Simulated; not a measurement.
**Angle-resolved view of trilayer T-CdCl2**

How far below the vacuum do the levels of trilayer T-CdCl2 lie, and where along the normal do they sit? Spin–orbit coupling is left out of the bands unless a step names it.

Method: DFT, PBEsol, plane-wave PAW, default files, scalar-relativistic.

### 1. Starting point

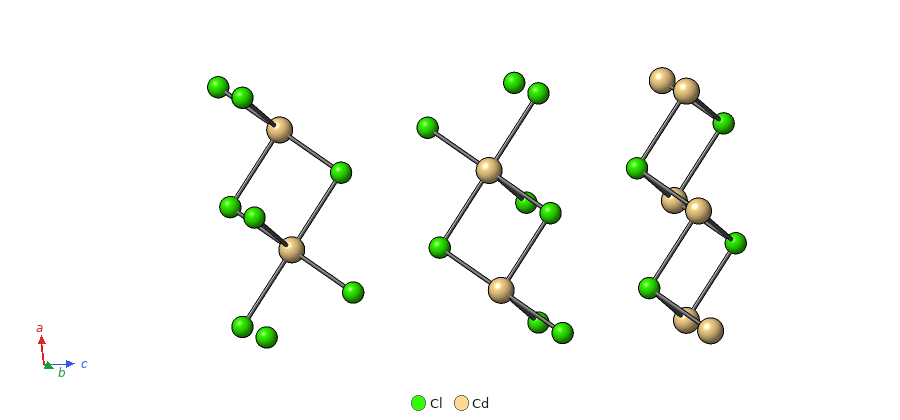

Start, viewed from the side, with the c axis across the page; chlorine green, cadmium orange. 2×1×1 cells are drawn. Bonds to atoms that aren't drawn are left out. Some periodic images of atoms are drawn too.

The cell holds 9 atoms: 6 Cl and 3 Cd. Cell: a = 3.850 Å, b = 3.850 Å, c = 29.550 Å, α = 90.0°, β = 90.0°, γ = 120.0°. It derives from CdCl2. How the cell was made: sheets cut from a layered crystal; 3 sheets; fields of 0 to 0.4 V/Å follow. Regions: L1, 1 atom (1 Cl); L2, 1 atom (1 Cd); L3, 1 atom (1 Cl); mid, 1 atom (1 Cd); rest, 5 atoms (4 Cl and 1 Cd). Vacuum lies along c.

### 2. Relaxing the atoms

Levels and vacuum steps follow bond lengths, so the atoms are relaxed first. A dispersion term is on, which sets the spacing of the sheets.

input.yaml

```yaml
crystal:
  lattice:
    - [3.85, 0.0, 0.0]
    - [-1.925, 3.334197805, 0.0]
    - [0.0, 0.0, 29.55]
  atoms:
    - { symbol: Cl, position: [0.666666667, 0.333333333, 0.746192893] }
    - { symbol: Cd, position: [0.0, 0.0, 0.696954315] }
    - { symbol: Cl, position: [0.333333333, 0.666666667, 0.647715736] }
    - { symbol: Cl, position: [0.0, 0.0, 0.549238579] }
    - { symbol: Cd, position: [0.333333333, 0.666666667, 0.5] }
    - { symbol: Cl, position: [0.666666667, 0.333333333, 0.450761421] }
    - { symbol: Cl, position: [0.333333333, 0.666666667, 0.352284264] }
    - { symbol: Cd, position: [0.666666667, 0.333333333, 0.303045685] }
    - { symbol: Cl, position: [0.0, 0.0, 0.253807107] }
kpoints:
  mp_grid: { grid: [6, 6, 1] }
scf:
  occupations: { method: fermi_dirac, width: 0.02 }
  n_extra_bands: 9
hamiltonian:
  xc: pbesol
  pseudopotentials: { kind: paw }
  dispersion: d3bj
output:
  forces: true
  write_potential: true
  volumetric_format: []
relax:
  f_tol: 0.03
  max_steps: 45
```

On the command line:

```
> dft run input.yaml --threads 4 --pin off --max-ram 11264MiB --backend cpu --events-out ev --progress --plain --runs-dir out
```

Numbers of over 12 decimals in the logs are rounded to 6 here.

The log of the run:

```text
scf.n_extra_bands = 9 over 51 filled bands (N_el = 102.0): the run solves 60 bands
Engine: dft, aarch64-unknown-linux-gnu
Pseudopotentials: kind: paw
Pseudopotential: Cl, paw, valence charge 7, recommended cutoff 420 eV (normal), Cl.paw
Pseudopotential: Cd, paw, valence charge 20, recommended cutoff 420 eV (normal), Cd.paw
Functional definition: PBEsol
  exchange = pbesol_x
  correlation = pbesol_c
Crystal: 9 atoms, lattice volume = 379.323 Å³
Basis set: ecut = 420 eV, 7407 PW (Γ), exchange–correlation on 54×54×400 points (8 copies of the dense FFT grid, shifted against one another)
Bands: 60, of which v1, the nominal top of the filled ones, is band 51 counted from 1 (50 counted from 0)
Symmetry: 12 space group operations
Space group: P-3m1 (ITA 164), of the structure as read, at distance tolerance 7.2e-5 Å
k-points: 7 of 36
Non-local potential: Cl, projectors of the file, l = 0: 2, l = 1: 2, l = 2: 2
Non-local potential: Cd, projectors of the file, l = 0: 3, l = 1: 2, l = 2: 2, l = 3: 1
PAW form: soft (Blöchl's): semilocal exchange-correlation on the pseudo side does not see the compensation charge
PAW frozen core: Cl, regenerated for the run's functional, and the local potential with it (the file was generated under x = pbe(κ = 0.804, μ = 0.219515), c = pbe(β = 0.066725))
PAW frozen core: Cd, regenerated for the run's functional, and the local potential with it (the file was generated under x = pbe(κ = 0.804, μ = 0.219515), c = pbe(β = 0.066725))
PAW one-centre angular grid: Cl, 110 points (default); XC on 64 Gauss nodes
PAW one-centre angular grid: Cd, 590 points (default); XC on 64 Gauss nodes
Initial density: superposition of atomic densities (neutral atoms: chi_scale 0, normalization atom), corrected by the library's trained network
Initial wavefunctions: pseudopotential atomic-orbital guess
Functional: x = pbesol(κ = 0.804, μ = 0.123457), c = pbesol(β = 0.046)
SCF iter   1: F=—  HF=-30928.340963 eV  |F-HF|=—  |Δ(HF+E_count)|=         —  Δρ=3.93e-3  dr2=7.95e-2  ethr=1.77e-3  ⟨swp⟩=14.7  Hψ=2229  notcnv=0  defer=1
preconditioner: auto → Resta (q_TF=auto, 2.192 Å⁻¹)  ε∞=3.0  [insulator: Δε(μ)=3.441 eV  Ē_g=11.841 eV  σ=0.020 eV  W_gap=1.00  n_scr=86 (ndim 8)  ℏωp=16.8 eV  f_vac=0.439  D(μ)=0.00/eV (n_scr^D=0)  ε∞_Penn≈3.0  vacuum switching on, ρ_ref=1.0e-2 e/Å³]
SCF iter   2: F=—  HF=-30928.318302 eV  |F-HF|=—  |Δ(HF+E_count)|=   2.27e-2  Δρ=1.33e-3  dr2=8.40e-3  ethr=7.79e-5  ⟨swp⟩=3.0  Hψ=776  notcnv=0  defer=21
SCF iter   3: F=—  HF=-30928.316464 eV  |F-HF|=—  |Δ(HF+E_count)|=   1.84e-3  Δρ=3.63e-4  dr2=3.71e-4  ethr=8.24e-6  ⟨swp⟩=2.0  Hψ=591  notcnv=0  defer=21
SCF iter   4: F=—  HF=-30928.316571 eV  |F-HF|=—  |Δ(HF+E_count)|=   1.07e-4  Δρ=1.15e-4  dr2=7.71e-5  ethr=3.64e-7  ⟨swp⟩=2.1  Hψ=609  notcnv=0  defer=21
iter 5 did not close the SCF: its close was put off for the readings that it lacked (scf_convergence_deferred on its scf_iter line)
SCF iter   5: F=-30928.316568 eV  HF=-30928.316565 eV  |F-HF|=3.32e-6  |Δ(HF+E_count)|=   6.86e-6  Δρ=2.72e-5  dr2=3.80e-6  ethr=7.56e-8  ⟨swp⟩=2.0  Hψ=617  notcnv=0  defer=21
SCF iter   6: F=-30928.316569 eV  HF=-30928.316569 eV  |F-HF|=6.49e-8  |Δ(HF+E_count)|=   4.14e-6  Δρ=8.48e-6  dr2=4.10e-7  ethr=3.73e-9  ⟨swp⟩=8.7  Hψ=3230  notcnv=0
SCF 1 converged in 6 iterations: F = -30928.316569 eV  dr2 = 4.10e-7
  greatest PAW one-centre occupation: 1.000 electrons in one spin orbital (limit 2), on the Cd atom at site 4 (counted from 0), in its partial waves of l = 0
relax step   1: F+E_penalty+E_count = -30928.31656863 eV  Δ(F+E_penalty+E_count) = +0.000e0 eV  max|allowed force component| = 3.102e-1 eV/Å  Δτ_max = 0.0000 Å  (6 SCF iters, dr2 threshold 2.25e-5 eV, accepted)
Initial density: handed on by an earlier stage of this run
Initial wavefunctions: those handed on with the density
iter 1 solved again at ethr=5.83e-5 eV; its pass at ethr=3.10e-3 eV (dr2=5.95e-2 eV) is discarded
SCF iter   1: F=—  HF=-30928.352917 eV  |F-HF|=—  |Δ(HF+E_count)|=         —  Δρ=4.07e-3  dr2=6.39e-2  ethr=5.83e-5  ⟨swp⟩=2.3  Hψ=1715  notcnv=0  defer=19
preconditioner: auto → Resta (q_TF=auto, 2.192 Å⁻¹)  ε∞=2.9  [insulator: Δε(μ)=3.694 eV  Ē_g=12.139 eV  σ=0.020 eV  W_gap=1.00  n_scr=86 (ndim 8)  ℏωp=16.8 eV  f_vac=0.452  D(μ)=0.00/eV (n_scr^D=0)  ε∞_Penn≈2.9  vacuum switching on, ρ_ref=1.1e-2 e/Å³]
SCF iter   2: F=—  HF=-30928.340613 eV  |F-HF|=—  |Δ(HF+E_count)|=   1.23e-2  Δρ=2.21e-3  dr2=1.52e-2  ethr=5.83e-5  ⟨swp⟩=2.1  Hψ=548  notcnv=0  defer=19
SCF iter   3: F=—  HF=-30928.338348 eV  |F-HF|=—  |Δ(HF+E_count)|=   2.27e-3  Δρ=3.50e-4  dr2=3.94e-4  ethr=1.49e-5  ⟨swp⟩=2.3  Hψ=640  notcnv=0  defer=19
SCF iter   4: F=—  HF=-30928.338400 eV  |F-HF|=—  |Δ(HF+E_count)|=   5.20e-5  Δρ=1.06e-4  dr2=3.11e-5  ethr=3.86e-7  ⟨swp⟩=2.0  Hψ=637  notcnv=0  defer=19
SCF iter   5: F=-30928.338411 eV  HF=-30928.338411 eV  |F-HF|=8.36e-7  |Δ(HF+E_count)|=   1.17e-5  Δρ=4.07e-5  dr2=4.80e-6  ethr=5.90e-9  ⟨swp⟩=11.0  Hψ=3884  notcnv=0
SCF 2 converged in 5 iterations: F = -30928.338411 eV  dr2 = 4.80e-6
relax step   2: F+E_penalty+E_count = -30928.33841052 eV  Δ(F+E_penalty+E_count) = -2.184e-2 eV  max|allowed force component| = 2.952e-1 eV/Å  Δτ_max = 0.1921 Å  (5 SCF iters, dr2 threshold 6.02e-6 eV, accepted)
SCF iter   1: F=—  HF=-30928.384578 eV  |F-HF|=—  |Δ(HF+E_count)|=         —  Δρ=4.43e-3  dr2=5.06e-2  ethr=6.92e-4  ⟨swp⟩=6.0  Hψ=1299  notcnv=0  defer=8
preconditioner: auto → Resta (q_TF=auto, 2.192 Å⁻¹)  ε∞=3.0  [insulator: Δε(μ)=3.553 eV  Ē_g=12.031 eV  σ=0.020 eV  W_gap=1.00  n_scr=86 (ndim 8)  ℏωp=16.8 eV  f_vac=0.454  D(μ)=0.00/eV (n_scr^D=0)  ε∞_Penn≈3.0  vacuum switching on, ρ_ref=1.0e-2 e/Å³]
SCF iter   2: F=—  HF=-30928.379794 eV  |F-HF|=—  |Δ(HF+E_count)|=   4.78e-3  Δρ=2.45e-3  dr2=1.49e-2  ethr=4.96e-5  ⟨swp⟩=2.1  Hψ=653  notcnv=0  defer=18
SCF iter   3: F=—  HF=-30928.379830 eV  |F-HF|=—  |Δ(HF+E_count)|=   3.57e-5  Δρ=4.74e-4  dr2=1.33e-3  ethr=1.46e-5  ⟨swp⟩=2.0  Hψ=667  notcnv=0  defer=18
SCF iter   4: F=—  HF=-30928.379589 eV  |F-HF|=—  |Δ(HF+E_count)|=   2.41e-4  Δρ=1.29e-4  dr2=4.50e-5  ethr=1.31e-6  ⟨swp⟩=2.0  Hψ=566  notcnv=0  defer=18
SCF iter   5: F=—  HF=-30928.379606 eV  |F-HF|=—  |Δ(HF+E_count)|=   1.70e-5  Δρ=4.23e-5  dr2=9.37e-6  ethr=5.34e-9  ⟨swp⟩=11.9  Hψ=3927  notcnv=0
SCF iter   6: F=-30928.379607 eV  HF=-30928.379607 eV  |F-HF|=7.48e-8  |Δ(HF+E_count)|=   7.14e-7  Δρ=1.27e-5  dr2=7.87e-7  ethr=5.34e-9  ⟨swp⟩=10.7  Hψ=3208  notcnv=0
SCF 3 converged in 6 iterations: F = -30928.379607 eV  dr2 = 7.87e-7
relax step   3: F+E_penalty+E_count = -30928.37960651 eV  Δ(F+E_penalty+E_count) = -4.120e-2 eV  max|allowed force component| = 2.280e-2 eV/Å  Δτ_max = 0.1768 Å  (6 SCF iters, dr2 threshold 5.45e-6 eV, accepted)
iter 1 solved again at ethr=7.71e-10 eV; its pass at ethr=3.10e-3 eV (dr2=7.86e-7 eV) is discarded
SCF iter   1: F=—  HF=-30928.379609 eV  |F-HF|=—  |Δ(HF+E_count)|=         —  Δρ=1.27e-5  dr2=7.87e-7  ethr=7.71e-10  ⟨swp⟩=1.0  Hψ=1036  notcnv=0  defer=18
preconditioner: auto → Resta (q_TF=auto, 2.192 Å⁻¹)  ε∞=3.0  [insulator: Δε(μ)=3.553 eV  Ē_g=12.033 eV  σ=0.020 eV  W_gap=1.00  n_scr=86 (ndim 8)  ℏωp=16.8 eV  f_vac=0.454  D(μ)=0.00/eV (n_scr^D=0)  ε∞_Penn≈3.0  vacuum switching on, ρ_ref=1.1e-2 e/Å³]
SCF iter   2: F=—  HF=-30928.379607 eV  |F-HF|=—  |Δ(HF+E_count)|=   2.26e-6  Δρ=5.83e-6  dr2=1.46e-7  ethr=7.71e-10  ⟨swp⟩=2.0  Hψ=522  notcnv=0  defer=18
SCF iter   3: F=-30928.379607 eV  HF=-30928.379607 eV  |F-HF|=2.31e-8  |Δ(HF+E_count)|=   1.27e-7  Δρ=2.22e-6  dr2=2.57e-8  ethr=9.80e-11  ⟨swp⟩=9.0  Hψ=2670  notcnv=0
SCF 4 converged in 3 iterations: F = -30928.379607 eV  dr2 = 2.57e-8
relax step   4: F+E_penalty+E_count = -30928.37960681 eV  Δ(F+E_penalty+E_count) = -3.059e-7 eV  max|allowed force component| = 2.273e-2 eV/Å  Δτ_max = 0.0000 Å  (3 SCF iters, accepted)
NSCF: frozen V_eff on 7 k-points
the band table was solved once a step of the walk had ended and its energy, with any forces and stress, was formed, with the checks that follow a solve (2112 applications of the Hamiltonian). They found nothing against the state; the energy, forces and stress were not computed again (output.eigenvalues in the input reference)
SCF converged after 3 iterations
Free energy (F): -30928.379607 eV
Harris-Foulkes:  -30928.379607 eV  (|F-HF|=2.31e-8)
Internal energy: -30928.379607 eV  (E = F + TS)
E sigma→0 (E₀):  -30928.379607 eV
Fermi energy:    0.857898 eV
--- Per-component energies (eV) ---
  E_band       = -2195.462058
  E_kinetic    = 2477.789971
  E_local      = -88802.854138  (includes V_loc(G=0)·N_el)
  E_nonlocal   = 289.748583
  E_hartree    = 43418.558080
  E_xc         = -1158.421635
  E_vxc        = -1386.318459  (∫ρ·V_xc dr)
  E_paw        = -15897.551504  (= ΣΔE_a)
  E_vpaw       = -1610.942367  (= ΣTr[D̂ρ^β])
  E_aug_tail   = 0.000598  (compensation charges beyond the density's cutoff)
  E_ewald      = 28744.471147
  E_disp       = -1.617182  (pairwise vdW)
  E_core_change = 1.496472  (= ΣΔE_core)
  E_smearing   = -0.000000  (= −TS)
  E_closure    = 0.000000  (closes the sum)
  Σ components = -30928.379607   (vs F -30928.379607, Δ=0.00e0)
--- Forces (eV/Å), atoms counted from 1 ---
  atom   1  Cl     0.00000000    -0.00000000     0.02273367
  atom   2  Cd    -0.00000000     0.00000000    -0.01670420
  atom   3  Cl     0.00000000     0.00000000    -0.00724173
  atom   4  Cl     0.00000000    -0.00000000    -0.01090892
  atom   5  Cd     0.00000000     0.00000000     0.00000000
  atom   6  Cl    -0.00000000     0.00000000     0.01090892
  atom   7  Cl    -0.00000000    -0.00000000     0.00724173
  atom   8  Cd     0.00000000     0.00000000     0.01670420
  atom   9  Cl     0.00000000     0.00000000    -0.02273367
  max |Σ_I F_I| component: 2.78e-17 eV/Å
--- Band table (eV; the first three rows and the last of 7) ---
  k-point 0: bands = [... 47 lower, -1.0776, -1.0776, -1.0364, -1.0364, 2.6101, 3.0215, 3.5060, 4.9791, ... 5 higher]
  k-point 1: bands = [... 47 lower, -1.1920, -1.0968, -1.0602, -1.0338, 3.3923, 3.6142, 3.8668, 5.7082, ... 5 higher]
  k-point 2: bands = [... 47 lower, -1.2383, -1.1101, -1.0137, -0.9763, 3.8341, 3.9682, 4.0872, 5.7120, ... 5 higher]
  k-point 6: bands = [... 47 lower, -1.3438, -1.2836, -1.2131, -1.2131, 4.4210, 4.4249, 4.4249, 7.2732, ... 5 higher]
--- Relaxed structure (4 steps of the walk, 4 accepted, 0 SCFs on fresh bases) ---
  F+E_penalty+E_count = -30928.37960681 eV   max|allowed force component| = 2.273e-2 eV/Å
  atoms:
    - { symbol: Cl, position: [0.666667, 0.333333, 0.736082] }
    - { symbol: Cd, position: [-8.20260371037873e-18, 0, 0.688618] }
    - { symbol: Cl, position: [0.333333, 0.666667, 0.641486] }
    - { symbol: Cl, position: [-2.0018680400490568e-18, 0, 0.547204] }
    - { symbol: Cd, position: [0.333333, 0.666667, 0.5] }
    - { symbol: Cl, position: [0.666667, 0.333333, 0.452796] }
    - { symbol: Cl, position: [0.333333, 0.666667, 0.358514] }
    - { symbol: Cd, position: [0.666667, 0.333333, 0.311382] }
    - { symbol: Cl, position: [9.948487809270506e-18, 0, 0.263918] }
```

Elapsed: 7.2 s, on 4 threads of Arm Neoverse V2, shared host; peak memory 0.84 GiB.

The steps of the relaxation:

```
step  energy less that of the first step (eV)  largest force component (eV/Å)
   1                                   0.0000                          0.3102
   2                                  -0.0218                          0.2952
   3                                  -0.0630                          0.0228
   4                                  -0.0630                          0.0227
```

Forces are held to the 12 operations that the run works with; a distortion that breaks them can't arise in this run.

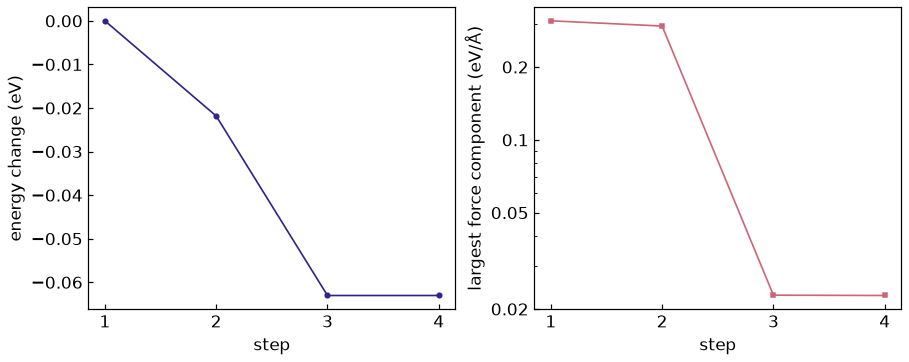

Energy and largest force along the relaxation.

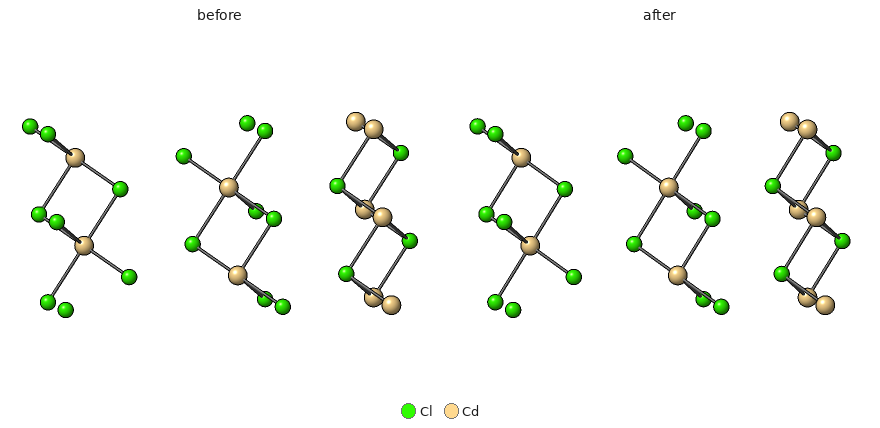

The structure before and after the relaxation, drawn at the same scale. Bonds to atoms that aren't drawn are left out.

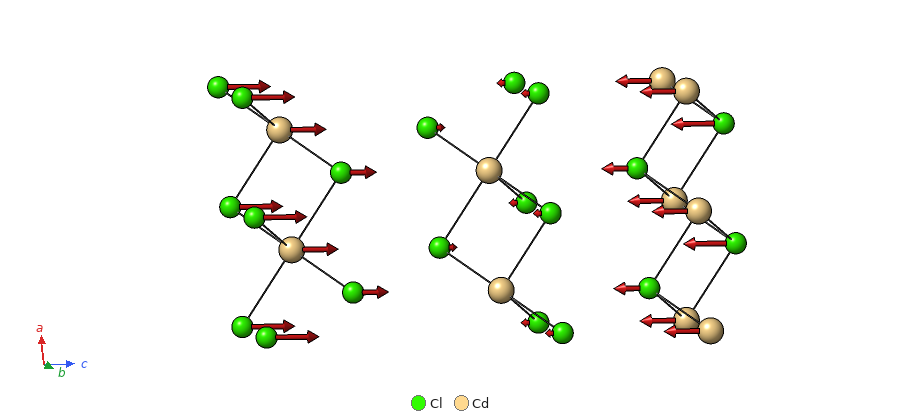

Displacements in the relaxation, exaggerated; the longest in the cell stands for 0.30 Å. Bonds to atoms that aren't drawn are left out. 2×1×1 cells are drawn. Some periodic images of atoms are drawn too.

The atoms that moved most (Å):

```
atom     dx     dy      dz  length
 Cl9  0.000  0.000   0.299   0.299
 Cl1  0.000  0.000  -0.299   0.299
 Cd2  0.000  0.000  -0.246   0.246
 Cd8  0.000  0.000   0.246   0.246
 Cl3  0.000  0.000  -0.184   0.184
 Cl7  0.000  0.000   0.184   0.184
 Cl6  0.000  0.000   0.060   0.060
 Cl4  0.000  0.000  -0.060   0.060
```

Numbers from this step:

| Property | Result |
| --- | --- |
| free energy | -30928.3796 eV |
| Fermi energy | 0.8579 eV |
| symmetry operations | 12 |
| gap on the k-mesh | 3.553 eV |
| ionisation potential, upper face | 7.835 eV |
| upper vacuum level less the lowest empty level (Kohn–Sham affinity) | 4.282 eV |
| ionisation potential, lower face | 7.835 eV |

The relaxation ends 7.0 meV an atom lower, with a largest force component of 0.023 eV/Å.

### 3. Bands by layer

The main run: bands along the zone's path, each state's share in the top and middle regions, the DOS and the planar potential.

input.yaml

```yaml
crystal:
  lattice:
    - [3.8500000002, 0.0, 0.0]
    - [-1.9250000001, 3.3341978048, 0.0]
    - [0.0, 0.0, 29.55]
  atoms:
    - { symbol: Cl, position: [0.6666666667, 0.3333333333, 0.7360822048] }
    - { symbol: Cd, position: [0.0, 0.0, 0.6886179758] }
    - { symbol: Cl, position: [0.3333333333, 0.6666666667, 0.6414857309] }
    - { symbol: Cl, position: [0.0, 0.0, 0.5472040725] }
    - { symbol: Cd, position: [0.3333333333, 0.6666666667, 0.5] }
    - { symbol: Cl, position: [0.6666666667, 0.3333333333, 0.4527959275] }
    - { symbol: Cl, position: [0.3333333333, 0.6666666667, 0.3585142691] }
    - { symbol: Cd, position: [0.6666666667, 0.3333333333, 0.3113820242] }
    - { symbol: Cl, position: [0.0, 0.0, 0.2639177952] }
kpoints:
  mp_grid: { grid: [12, 12, 1] }
scf:
  occupations: { method: fermi_dirac, width: 0.02 }
  n_extra_bands: 13
hamiltonian:
  xc: pbesol
  pseudopotentials: { kind: paw }
output:
  forces: true
  write_potential: true
  volumetric_format: []
  dos:
    projected: true
    de: 0.05
    e_range: [-30, 12]
    method: { smearing: { sigma: 0.12, scheme: gaussian } }
  eigenstates:
    kpoints:
      - [0.33333333, 0.33333333, 0.0]
      - [0.31666667, 0.31666667, 0.0]
      - [0.3, 0.3, 0.0]
      - [0.28333333, 0.28333333, 0.0]
      - [0.26666667, 0.26666667, 0.0]
      - [0.25, 0.25, 0.0]
      # [... 40 more points ...]
      - [0.36666667, 0.26666667, 0.0]
      - [0.35, 0.3, 0.0]
    e_range: [-8.0, 6.0]
    unfold:
      supercell_matrix: [[1, 0, 0], [0, 1, 0], [0, 0, 1]]
      layers:
        axis: 3
        edges: [0.128554, 0.334948, 0.428969, 0.571031, 0.665051, 0.871446]
```

The log of the run:

```text
[...]
Crystal: 9 atoms, lattice volume = 379.323 Å³
Basis set: ecut = 420 eV, 7407 PW (Γ), exchange–correlation on 54×54×400 points (8 copies of the dense FFT grid, shifted against one another)
Bands: 64, of which v1, the nominal top of the filled ones, is band 51 counted from 1 (50 counted from 0)
Symmetry: 12 space group operations
[...]
k-points: 19 of 144
[...]
SCF iter   1: F=—  HF=-30926.786890 eV  |F-HF|=—  |Δ(HF+E_count)|=         —  Δρ=3.96e-3  dr2=7.51e-2  ethr=1.77e-3  ⟨swp⟩=12.4  Hψ=6567  notcnv=0  defer=13
[...]
SCF iter   7: F=-30926.762826 eV  HF=-30926.762826 eV  |F-HF|=1.17e-8  |Δ(HF+E_count)|=   1.12e-7  Δρ=1.90e-6  dr2=2.49e-8  ethr=9.80e-11  ⟨swp⟩=30.6  Hψ=9898  notcnv=0
SCF 1 converged in 7 iterations: F = -30926.762826 eV  dr2 = 2.49e-8
[...]
NSCF: frozen V_eff on 48 k-points
SCF converged after 7 iterations
Free energy (F): -30926.762826 eV
[...]
Internal energy: -30926.762826 eV  (E = F + TS)
E sigma→0 (E₀):  -30926.762826 eV
Fermi energy:    0.873997 eV
[...]
--- Forces (eV/Å), atoms counted from 1 ---
  atom   1  Cl    -0.00000000    -0.00000000     0.06052184
  atom   2  Cd     0.00000000     0.00000000     0.03986531
  atom   3  Cl     0.00000000     0.00000000     0.01678872
  atom   4  Cl     0.00000000    -0.00000000    -0.01946982
  atom   5  Cd     0.00000000    -0.00000000     0.00000000
  atom   6  Cl    -0.00000000     0.00000000     0.01946982
  atom   7  Cl     0.00000000    -0.00000000    -0.01678872
  atom   8  Cd    -0.00000000    -0.00000000    -0.03986531
  atom   9  Cl     0.00000000     0.00000000    -0.06052184
  max |Σ_I F_I| component: 3.71e-17 eV/Å
--- Band table (eV; the first three rows and the last of 19) ---
  k-point 0: bands = [... 47 lower, -1.0777, -1.0777, -1.0365, -1.0365, 2.6101, 3.0214, 3.5060, 4.9791, ... 9 higher]
  k-point 1: bands = [... 47 lower, -1.1634, -1.1229, -1.0845, -1.0369, 2.8512, 3.2049, 3.6245, 5.2169, ... 9 higher]
  k-point 2: bands = [... 47 lower, -1.1920, -1.0970, -1.0603, -1.0339, 3.3923, 3.6142, 3.8668, 5.7082, ... 9 higher]
  k-point 18: bands = [... 47 lower, -1.3439, -1.2837, -1.2131, -1.2131, 4.4211, 4.4248, 4.4248, 7.2732, ... 9 higher]
```

Elapsed: 19 s, on 4 threads; peak memory 1.2 GiB.

This step gave:

- free energy: -30926.7628 eV
- Fermi energy: 0.8740 eV
- zero of energy: valence-band maximum
- share of occupied states in no projected shell: 0.0072 of the occupied states in the window

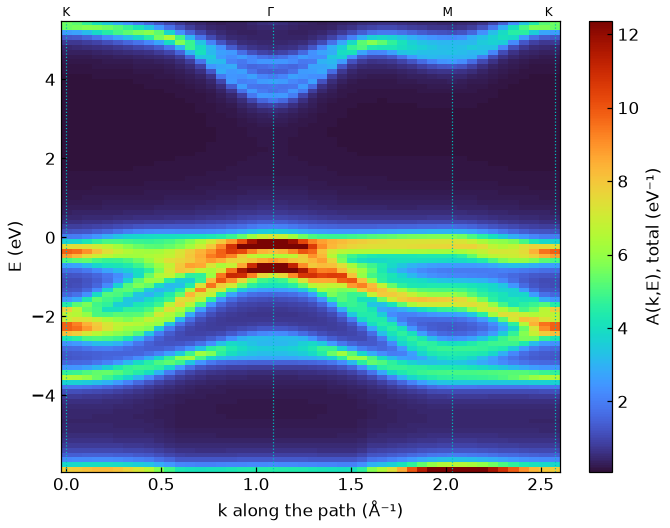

A(k,E), total over k along the path and E. Zero: valence-band maximum.

[end of part 1 of 4]

[Logs are printed without paths, hosts, clocks, repeated set-up lines and the standing remarks that a program may print on its own settings, such as how far it seeks lower states.]

[Hosts, paths, dates, database ids (printed as entryN), source tags and the programs' standing remarks are cut or masked in the printed files.]

[Maps of the electrostatic potential energy from the program leave out the sawtooth potential of an applied field or a dipole correction, so their vacuum need not be flat; work functions include it.]
